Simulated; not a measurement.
# Al2H (doublet): correlated methods under varied settings at angle Al2–Al1–H3 = 156.5°

Aim: run Al2H (doublet) at one geometry under a spread of methods and options, and see what each costs and gives.

The runs use an electronic-structure code, Gaussian basis; the settings change from run to run.

12 further runs of the same task are left out: 4 for a known fault of the program, 5 that didn't finish, 3 set aside as unsound or not needed.

### Step 1. What is computed

The geometry derives from a PBE0/def2-TZVP stationary point (not a proven minimum). One angle is set to the value named; bond lengths are kept.

3 atoms, charge 0, spin multiplicity 2.

Atoms are counted from 1 here; the program's logs count them from 0.

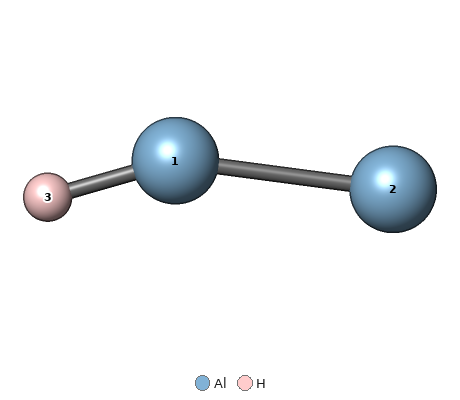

The structure; aluminium light blue, hydrogen pink; atoms are numbered from 1 in the order of the file.

### Step 2. CCSD on ROHF/cc-pVDZ

in.yaml reads:

```yaml
crystal:
  periodic: [false, false, false]
  atoms:
    - {symbol: Al, position_ang: [-0.291626, 0.000000, 0.345181]}
    - {symbol: Al, position_ang: [0.253510, 0.000000, -2.275663]}
    - {symbol: H, position_ang: [0.038116, 0.000000, 1.930481]}
basis:
  gaussian: {orbitals: cc-pVDZ}
magnetization: {spin_polarized: false, initial_magnetization: 1}
correlation: {method: ccsd, electrons: outside_noble_gas}
output: {forces: true}
```

Run with:

```sh
dft run in.yaml --threads 1 --pin off --events-out ev --progress --plain --max-ram 2393MiB
```

Output:

```text
Functional definition: HF
  name "HF"
  cite "Fock, Z. Phys. 61, 126 (1930) doi:10.1007/BF01340294"
  parent pbe
  exchange = exact_x
  correlation = 0
406 factors; integrals over basis functions are off by at most 9.6e-4 eV
mean field evaluation 1: about -13179.0102 eV, gradient 7.2e0 eV
mean field evaluation 2: about -13179.0115 eV, gradient 7.2e0 eV
mean field evaluation 4: about -13179.5680 eV, gradient 9.2e-1 eV
mean field evaluation 8: about -13179.5882 eV, gradient 1.2e-2 eV
mean field evaluation 16: about -13179.5911 eV, gradient 1.2e-1 eV
mean field evaluation 32: about -13179.5035 eV, gradient 2.6e0 eV
mean field evaluation 64: about -13179.6099 eV, gradient 9.0e-2 eV
mean field evaluation 96: about -13179.5882 eV, gradient 4.7e-4 eV
mean field evaluation 128: about -13177.5679 eV, gradient 3.6e-4 eV
mean field evaluation 160: about -13177.1544 eV, gradient 8.3e-3 eV
mean field evaluation 192: about -13179.6223 eV, gradient 1.1e-2 eV
mean field evaluation 224: about -13177.5562 eV, gradient 1.9e-3 eV
mean field evaluation 256: about -13179.6057 eV, gradient 9.9e-1 eV
mean field evaluation 288: about -13177.5544 eV, gradient 1.2e-1 eV
mean field evaluation 320: about -13177.5679 eV, gradient 3.6e-4 eV
mean field -13179.62235656 eV, -484.3421881349 hartree, gradient 1.1e-6 eV, S^2 0.750000; 14 other end points of the search recorded, 0 dependent functions left out
mean field evaluation 352: about -13179.8063 eV, gradient 4.6e-2 eV
mean field evaluation 384: about -13179.8068 eV, gradient 1.3e-3 eV
mean field evaluation 416: about -13179.7820 eV, gradient 2.9e-1 eV
determinant -13179.62235656 eV, -484.3421881349 hartree, with singles and doubles -13183.19493449 eV, -484.4734779520 hartree
determinant -13179.58822258 eV, -484.3409337342 hartree, with singles and doubles -13183.17319973 eV, -484.4726792144 hartree
determinant -13177.69902740 eV, -484.2715070918 hartree, with singles and doubles -13181.50699456 eV, -484.4114473038 hartree
determinant -13177.56791892 eV, -484.2666889440 hartree, with singles and doubles -13181.39765449 eV, -484.4074291301 hartree
determinant -13177.55624379 eV, -484.2662598908 hartree, with singles and doubles -13181.35721329 eV, -484.4059429437 hartree
determinant -13177.15436032 eV, -484.2514909456 hartree, with singles and doubles -13181.03587323 eV, -484.3941339144 hartree
determinant -13176.22831965 eV, -484.2174595789 hartree, with singles and doubles -13180.11076159 eV, -484.3601366885 hartree
determinant -13179.62235656 eV, -484.3421881349 hartree, with singles and doubles -13183.19523025 eV, -484.4734888211 hartree
determinant -13179.58822258 eV, -484.3409337342 hartree, with singles and doubles -13183.17280459 eV, -484.4726646933 hartree
10 core orbitals not correlated: weight in the atoms' cores, before any rotation towards them, 1.000 or more for the frozen orbitals, at most 0.000 for the correlated occupied ones
reference -13179.62235656 eV, -484.3421881349 hartree; 4, 3 occupied and 27, 28 virtual orbitals, 406 factors
second order -2.61287341 eV of doubles, -0.04056157 eV of singles
cycle   1  -3.57287498 eV  change   -1.3e-6 eV  update   2.2e-6
cycle   2  -3.57287541 eV  change   -4.3e-7 eV  update   1.5e-6
cycle   3  -3.57287517 eV  change    2.4e-7 eV  update   7.5e-7
cycle   4  -3.57287481 eV  change    3.7e-7 eV  update   3.8e-7
cycle   5  -3.57287476 eV  change    4.5e-8 eV  update   1.4e-7
cycle   6  -3.57287484 eV  change   -7.3e-8 eV  update   6.8e-8
cycle   7  -3.57287487 eV  change   -3.3e-8 eV  update   4.1e-8
cycle   8  -3.57287488 eV  change   -8.8e-9 eV  update   3.3e-8
cycle   9  -3.57287488 eV  change   4.1e-11 eV  update   2.6e-8
cycle  10  -3.57287487 eV  change    6.8e-9 eV  update   2.3e-8
cycle  11  -3.57287487 eV  change   3.4e-10 eV  update   2.1e-8
cycle  12  -3.57287487 eV  change   8.8e-10 eV  update   1.6e-8
the calculation of the forces begins
the multipliers restart with 30 DIIS vectors
Total energy: -13183.19523143 eV, -484.4734888645 hartree
Atom 0 at    -0.291626     0.000000     0.345181 Å, force    -0.051144    -0.000000     0.160481 eV/Å
Atom 1 at     0.253510     0.000000    -2.275663 Å, force     0.040129     0.000000    -0.161528 eV/Å
Atom 2 at     0.038116     0.000000     1.930481 Å, force     0.011016     0.000000     0.001047 eV/Å
Dipole moment:     0.015911    -0.000000    -0.003023 e Å
```

It took 8.5 s on 1 thread of Arm Neoverse V1, shared host.

From the report: correlation -3.5729 eV; T1 0.033; largest double amplitude 0.08.

### Step 3. NEVPT2(1,4)/cc-pVDZ

in.yaml: that of step 2 with these lines changed.

```diff
@@ -9,3 +9,2 @@
 magnetization: {spin_polarized: false, initial_magnetization: 1}
-correlation: {method: ccsd, electrons: outside_noble_gas}
-output: {forces: true}
+correlation: {method: sc_nevpt2, electrons: all, active_space: {window: {electrons: 1, orbitals: 4}, states: [{multiplicity: 2, weights: [1, 1, 0.5, 1]}]}}
```

Same command.

Output:

```text
Functional definition: HF
  name "HF"
  cite "Fock, Z. Phys. 61, 126 (1930) doi:10.1007/BF01340294"
  parent pbe
  exchange = exact_x
  correlation = 0
744 factors; integrals over basis functions are off by at most 1.4e-7 eV
mean field evaluation 1: about -13179.0102 eV, gradient 7.2e0 eV
mean field evaluation 2: about -13179.0115 eV, gradient 7.2e0 eV
mean field evaluation 4: about -13179.5681 eV, gradient 9.2e-1 eV
mean field evaluation 8: about -13179.5882 eV, gradient 1.2e-2 eV
mean field evaluation 16: about -13179.5911 eV, gradient 1.2e-1 eV
mean field evaluation 32: about -13179.5883 eV, gradient 1.9e-1 eV
mean field evaluation 64: about -13179.6170 eV, gradient 4.9e-1 eV
mean field -13179.62237299 eV, -484.3421887383 hartree, gradient 1.1e-6 eV, S^2 0.750000; 8 other end points of the search recorded, 0 dependent functions left out
reference -13179.62237299 eV, -484.3421887383 hartree; 14, 13 occupied and 27, 28 virtual orbitals, 744 factors
state -13179.59631147 eV, -484.3412309955 hartree
state -13179.56874634 eV, -484.3402179956 hartree
state -13177.64099454 eV, -484.2693744233 hartree
state -13177.12132019 eV, -484.2502767433 hartree
state -13179.59631147 eV, -484.3412309955 hartree; corrected -13182.59935162 eV, -484.4515906854 hartree
state -13179.56874634 eV, -484.3402179956 hartree; corrected -13182.60872704 eV, -484.4519352256 hartree
state -13177.64099454 eV, -484.2693744233 hartree; corrected -13180.77067987 eV, -484.3843882380 hartree
state -13177.12132019 eV, -484.2502767433 hartree; corrected -13180.35722919 eV, -484.3691942058 hartree
Total energy: -13181.70018508 eV, -484.4185469245 hartree
```

It took 1.7 s on 1 thread of Arm Neoverse V1, shared host.

From the report: 2 determinants; active occupations (of the averaged states) 0.29, 0.29, 0.29, 0.14.

### Step 4. CCSD on UHF/6-31G

in.yaml reads:

```yaml
crystal:
  periodic: [false, false, false]
  atoms:
    - {symbol: Al, position_ang: [-0.291626, 0.000000, 0.345181]}
    - {symbol: Al, position_ang: [0.253510, 0.000000, -2.275663]}
    - {symbol: H, position_ang: [0.038116, 0.000000, 1.930481]}
basis:
  gaussian: {orbitals: 6-31G}
magnetization: {spin_polarized: true, initial_magnetization: 1}
correlation: {method: ccsd, electrons: outside_noble_gas, diis_vectors: 1}
```

The command is unchanged.

Output:

```text
Functional definition: HF
  name "HF"
  cite "Fock, Z. Phys. 61, 126 (1930) doi:10.1007/BF01340294"
  parent pbe
  exchange = exact_x
  correlation = 0
308 factors; integrals over basis functions are off by at most 1.5e-4 eV
mean field evaluation 1: about -13177.7876 eV, gradient 4.6e0 eV
mean field evaluation 2: about -13177.7907 eV, gradient 4.7e0 eV
mean field evaluation 4: about -13178.2405 eV, gradient 5.4e-1 eV
mean field evaluation 8: about -13178.2627 eV, gradient 1.6e-1 eV
mean field evaluation 16: about -13178.3068 eV, gradient 1.4e-1 eV
mean field evaluation 32: about -13178.3867 eV, gradient 8.6e-2 eV
mean field evaluation 64: about -13178.2627 eV, gradient 2.7e-5 eV
mean field evaluation 96: about -13178.3880 eV, gradient 4.8e-3 eV
mean field evaluation 128: about -13178.3863 eV, gradient 8.4e-2 eV
mean field evaluation 160: about -13178.3093 eV, gradient 2.3e-4 eV
mean field evaluation 192: about -13178.2799 eV, gradient 7.8e-1 eV
mean field evaluation 224: about -13178.3859 eV, gradient 2.4e-3 eV
mean field evaluation 256: about -13177.1674 eV, gradient 2.5e-2 eV
mean field evaluation 288: about -13176.9603 eV, gradient 2.1e-2 eV
mean field evaluation 320: about -13176.8104 eV, gradient 1.6e0 eV
mean field evaluation 352: about -13176.8603 eV, gradient 1.3e-2 eV
mean field evaluation 384: about -13176.2844 eV, gradient 2.2e0 eV
mean field evaluation 416: about -13176.3332 eV, gradient 2.9e0 eV
mean field evaluation 448: about -13175.1823 eV, gradient 1.9e0 eV
mean field evaluation 480: about -13175.1048 eV, gradient 2.5e0 eV
mean field evaluation 512: about -13177.0777 eV, gradient 1.5e-1 eV
mean field evaluation 544: about -13176.9603 eV, gradient 9.3e-4 eV
mean field evaluation 576: about -13176.7742 eV, gradient 1.2e0 eV
mean field evaluation 608: about -13176.4365 eV, gradient 7.3e-2 eV
mean field evaluation 640: about -13175.9547 eV, gradient 5.9e-4 eV
mean field evaluation 672: about -13175.5505 eV, gradient 3.9e-4 eV
mean field evaluation 704: about -13175.1838 eV, gradient 7.3e-4 eV
mean field evaluation 736: about -13178.3859 eV, gradient 2.3e-3 eV
mean field evaluation 768: about -13176.9980 eV, gradient 1.3e0 eV
mean field evaluation 800: about -13177.1696 eV, gradient 2.4e-3 eV
mean field evaluation 832: about -13176.8569 eV, gradient 1.4e-1 eV
mean field evaluation 864: about -13176.5591 eV, gradient 2.5e0 eV
mean field evaluation 896: about -13176.7237 eV, gradient 1.8e-1 eV
mean field evaluation 928: about -13175.8003 eV, gradient 3.7e0 eV
mean field evaluation 960: about -13175.5925 eV, gradient 2.9e-1 eV
mean field evaluation 992: about -13175.1837 eV, gradient 2.5e-2 eV
mean field evaluation 1024: about -13177.0804 eV, gradient 1.3e-1 eV
mean field evaluation 1056: about -13176.9223 eV, gradient 2.2e-3 eV
mean field evaluation 1088: about -13176.5119 eV, gradient 1.5e-1 eV
mean field evaluation 1120: about -13176.4260 eV, gradient 1.1e0 eV
mean field evaluation 1152: about -13176.5677 eV, gradient 3.1e0 eV
mean field evaluation 1184: about -13175.4418 eV, gradient 2.4e0 eV
mean field evaluation 1216: about -13175.3173 eV, gradient 1.0e0 eV
mean field evaluation 1248: about -13178.2635 eV, gradient 3.2e-2 eV
mean field evaluation 1280: about -13176.9205 eV, gradient 4.8e-2 eV
mean field evaluation 1312: about -13176.9603 eV, gradient 6.1e-4 eV
mean field evaluation 1344: about -13176.4498 eV, gradient 1.8e-1 eV
mean field evaluation 1376: about -13176.4221 eV, gradient 1.4e0 eV
mean field evaluation 1408: about -13175.5061 eV, gradient 1.4e0 eV
mean field evaluation 1440: about -13176.8606 eV, gradient 2.4e-4 eV
mean field -13178.38797234 eV, -484.2968253513 hartree, gradient 1.3e-7 eV, S^2 0.951362; 32 other end points of the search recorded, 0 dependent functions left out
determinant -13178.38797234 eV, -484.2968253513 hartree, with singles and doubles -13180.51646205 eV, -484.3750459055 hartree
determinant -13178.30929172 eV, -484.2939338919 hartree, with singles and doubles -13180.49505009 eV, -484.3742590302 hartree
determinant -13178.26271130 eV, -484.2922220929 hartree, with singles and doubles -13180.51880284 eV, -484.3751319277 hartree
determinant -13177.16957348 eV, -484.2520500190 hartree, with singles and doubles -13179.37109717 eV, -484.3329545226 hartree
determinant -13177.07467975 eV, -484.2485627389 hartree, with singles and doubles -13179.37769060 eV, -484.3331968264 hartree
determinant -13177.02326586 eV, -484.2466733131 hartree, with singles and doubles -13179.14390781 eV, -484.3246054675 hartree
determinant -13176.96030312 eV, -484.2443594753 hartree, with singles and doubles -13179.28311096 eV, -484.3297210887 hartree
determinant -13176.92225605 eV, -484.2429612712 hartree, with singles and doubles -13179.16189062 eV, -484.3252663235 hartree
determinant -13176.86063066 eV, -484.2406965798 hartree, with singles and doubles -13178.79320252 eV, -484.3117172858 hartree
determinant -13176.85887125 eV, -484.2406319226 hartree, with singles and doubles -13178.77784153 eV, -484.3111527797 hartree
determinant -13176.72128052 eV, -484.2355755565 hartree, with singles and doubles -13178.84142517 eV, -484.3134894355 hartree
determinant -13176.51231958 eV, -484.2278963837 hartree, with singles and doubles -13178.92986292 eV, -484.3167394628 hartree
determinant -13176.43688350 eV, -484.2251241590 hartree, with singles and doubles -13178.91651060 eV, -484.3162487742 hartree
determinant -13175.98803636 eV, -484.2086293307 hartree, with singles and doubles -13178.40133078 eV, -484.2973162649 hartree
determinant -13175.95465595 eV, -484.2074026235 hartree, with singles and doubles -13178.47600365 eV, -484.3000604422 hartree
determinant -13175.59557129 eV, -484.1942065054 hartree, with singles and doubles -13177.59825190 eV, -484.2678036605 hartree
determinant -13175.55051688 eV, -484.1925507863 hartree, with singles and doubles -13177.80280213 eV, -484.2753207428 hartree
determinant -13175.18376360 eV, -484.1790728519 hartree, with singles and doubles -13177.59313165 eV, -484.2676154946 hartree
determinant -13174.93250941 eV, -484.1698394308 hartree, with singles and doubles -13177.70916605 eV, -484.2718796804 hartree
determinant -13178.38797234 eV, -484.2968253513 hartree, with singles and doubles -13180.52561150 eV, -484.3753821414 hartree
determinant -13178.30929172 eV, -484.2939338919 hartree, with singles and doubles -13180.51282480 eV, -484.3749122389 hartree
determinant -13178.26271130 eV, -484.2922220929 hartree, with singles and doubles -13180.52031502 eV, -484.3751874994 hartree
determinant -13178.38589651 eV, -484.2967490658 hartree, with singles and doubles -13180.52635297 eV, -484.3754093902 hartree
determinant -13178.38589651 eV, -484.2967490658 hartree, with singles and doubles -13180.52718716 eV, -484.3754400460 hartree
10 core orbitals not correlated: weight in the atoms' cores, before any rotation towards them, 1.000 or more for the frozen orbitals, at most 0.000 for the correlated occupied ones
reference -13178.38589651 eV, -484.2967490658 hartree; 4, 3 occupied and 14, 15 virtual orbitals, 308 factors
second order -1.36388576 eV of doubles, -0.00000000 eV of singles
cycle   1  -2.14128894 eV  change    1.7e-6 eV  update   2.1e-6
Total energy: -13180.52718544 eV, -484.3754399827 hartree
```

Wall time 4.4 s (1 thread of Arm Neoverse V1, shared host).

From the report: ⟨S²⟩ of the determinant 0.884 (pure doublet: 0.75); correlation -2.1413 eV; T1 0.050; largest double amplitude 0.09.

### Step 5. BCCD/aug-cc-pVDZ

in.yaml reads:

```yaml
crystal:
  periodic: [false, false, false]
  atoms:
    - {symbol: Al, position_ang: [-0.291626, 0.000000, 0.345181]}
    - {symbol: Al, position_ang: [0.253510, 0.000000, -2.275663]}
    - {symbol: H, position_ang: [0.038116, 0.000000, 1.930481]}
basis:
  gaussian: {orbitals: aug-cc-pVDZ}
magnetization: {spin_polarized: false, initial_magnetization: 1}
hamiltonian: {xc: {name: B3LYP}}
correlation: {method: bccd, electrons: outside_noble_gas}
```

Launched as before.

Output:

```text
Functional definition: B3LYP
  name "B3LYP"
  cite "Stephens, Devlin, Chabalowski & Frisch, J. Phys. Chem. 98, 11623 (1994) doi:10.1021/j100096a001"
  cite "Becke, Phys. Rev. A 38, 3098 (1988) doi:10.1103/PhysRevA.38.3098"
  cite "Lee, Yang & Parr, Phys. Rev. B 37, 785 (1988) doi:10.1103/PhysRevB.37.785"
  cite "Vosko, Wilk & Nusair, Can. J. Phys. 58, 1200 (1980) doi:10.1139/p80-159"
  parameter a0 = 0.2
  parameter ax = 0.72
  parameter ac = 0.81
  exchange = (1 - a0 - ax)*slater_x + ax*b88_x + a0*exact_x
  correlation = (1 - ac)*vwn_rpa_c + ac*lyp_c
629 factors; integrals over basis functions are off by at most 5.7e-4 eV
mean field evaluation 1: about -13208.0700 eV, gradient 1.1e1 eV
mean field evaluation 2: about -13208.0790 eV, gradient 1.1e1 eV
mean field evaluation 4: about -13208.6685 eV, gradient 4.1e0 eV
mean field evaluation 8: about -13208.8312 eV, gradient 1.9e-1 eV
mean field evaluation 16: about -13208.8315 eV, gradient 2.3e-4 eV
mean field evaluation 32: about -13208.8232 eV, gradient 1.4e-5 eV
mean field evaluation 64: about -13208.8309 eV, gradient 3.8e-3 eV
mean field evaluation 96: about -13208.8315 eV, gradient 2.7e-6 eV
mean field -13208.83150204 eV, -485.4156044323 hartree, gradient 2.7e-6 eV, S^2 0.750000; 8 other end points of the search recorded, 0 dependent functions left out
mean field evaluation 128: about -13179.8523 eV, gradient 3.1e-2 eV
mean field evaluation 160: about -13179.8523 eV, gradient 1.2e-2 eV
mean field evaluation 192: about -13179.8376 eV, gradient 4.5e-1 eV
10 core orbitals not correlated: weight in the atoms' cores, before any rotation towards them, 1.000 or more for the frozen orbitals, at most 0.000 for the correlated occupied ones
reference -13179.38306208 eV, -484.3333942248 hartree; 4, 3 occupied and 49, 50 virtual orbitals, 629 factors
second order -2.86146155 eV of doubles, -0.17065464 eV of singles
cycle   1  -3.59776706 eV  change   -5.7e-1 eV  update   8.0e-2
cycle   2  -3.82763587 eV  change   -2.3e-1 eV  update   3.3e-2
cycle   3  -3.85479065 eV  change   -2.7e-2 eV  update   1.2e-2
cycle   4  -3.85969491 eV  change   -4.9e-3 eV  update   5.7e-3
cycle   5  -3.85948449 eV  change    2.1e-4 eV  update   2.5e-3
cycle   6  -3.85885068 eV  change    6.3e-4 eV  update   1.5e-3
cycle   7  -3.85873933 eV  change    1.1e-4 eV  update   9.2e-4
cycle   8  -3.85881589 eV  change   -7.7e-5 eV  update   4.9e-4
cycle   9  -3.85872151 eV  change    9.4e-5 eV  update   2.9e-4
cycle  10  -3.85866909 eV  change    5.2e-5 eV  update   1.6e-4
cycle  11  -3.85868969 eV  change   -2.1e-5 eV  update   8.3e-5
cycle  12  -3.85870008 eV  change   -1.0e-5 eV  update   4.6e-5
cycle  13  -3.85871073 eV  change   -1.1e-5 eV  update   2.8e-5
cycle  14  -3.85870144 eV  change    9.3e-6 eV  update   1.5e-5
cycle  15  -3.85869733 eV  change    4.1e-6 eV  update   7.2e-6
Total energy: -13183.24175941 eV, -484.4751987362 hartree
```

Wall time 23 s (1 thread of Arm Neoverse V1, shared host).

From the report: correlation -3.8587 eV; largest double amplitude 0.06.

### Step 6. MP2 on ROHF/cc-pVDZ

in.yaml: that of step 5 with these lines changed.

```diff
@@ -7,5 +7,7 @@
 basis:
-  gaussian: {orbitals: aug-cc-pVDZ}
+  gaussian: {orbitals: cc-pVDZ}
 magnetization: {spin_polarized: false, initial_magnetization: 1}
-hamiltonian: {xc: {name: B3LYP}}
-correlation: {method: bccd, electrons: outside_noble_gas}
+correlation: {method: mp2, electrons: valence}
+accuracy: high
+scf: {lower_state_search: off}
+output: {forces: true}
```

The command is unchanged.

Output:

```text
Functional definition: HF
  name "HF"
  cite "Fock, Z. Phys. 61, 126 (1930) doi:10.1007/BF01340294"
  parent pbe
  exchange = exact_x
  correlation = 0
these checks for a lower state are left out or cut short: starts, cluster_reference, orbital_swaps, neighbouring_geometries, increment
808 factors; integrals over basis functions are off by at most 3.7e-9 eV
mean field evaluation 1: about -13179.0101 eV, gradient 7.2e0 eV
mean field evaluation 2: about -13179.0116 eV, gradient 7.2e0 eV
mean field evaluation 4: about -13179.5682 eV, gradient 9.2e-1 eV
mean field evaluation 8: about -13179.5882 eV, gradient 1.2e-2 eV
mean field evaluation 16: about -13179.5912 eV, gradient 1.2e-1 eV
mean field evaluation 32: about -13179.6224 eV, gradient 1.2e-6 eV
mean field -13179.62237300 eV, -484.3421887387 hartree, gradient 1.4e-8 eV, S^2 0.750000; 1 other end points of the search recorded, 0 dependent functions left out
10 core orbitals not correlated: weight in the atoms' cores, before any rotation towards them, 1.000 or more for the frozen orbitals, at most 0.000 for the correlated occupied ones
reference -13179.62237300 eV, -484.3421887387 hartree; 4, 3 occupied and 27, 28 virtual orbitals, 808 factors
second order -2.61291418 eV of doubles, -0.04056157 eV of singles
the calculation of the forces begins
Total energy: -13182.27584875 eV, -484.4397021740 hartree
Atom 0 at    -0.291626     0.000000     0.345181 Å, force     0.032165    -0.000000     0.197708 eV/Å
Atom 1 at     0.253510     0.000000    -2.275663 Å, force     0.012053     0.000000    -0.169431 eV/Å
Atom 2 at     0.038116     0.000000     1.930481 Å, force    -0.044218    -0.000000    -0.028276 eV/Å
Dipole moment:    -0.007170    -0.000000     0.049331 e Å
Checks for a lower state left out: starts, cluster_reference, orbital_swaps, neighbouring_geometries, increment
```

It took 1.6 s on 1 thread of Arm Neoverse V1, shared host.

[end of part 1 of 2]
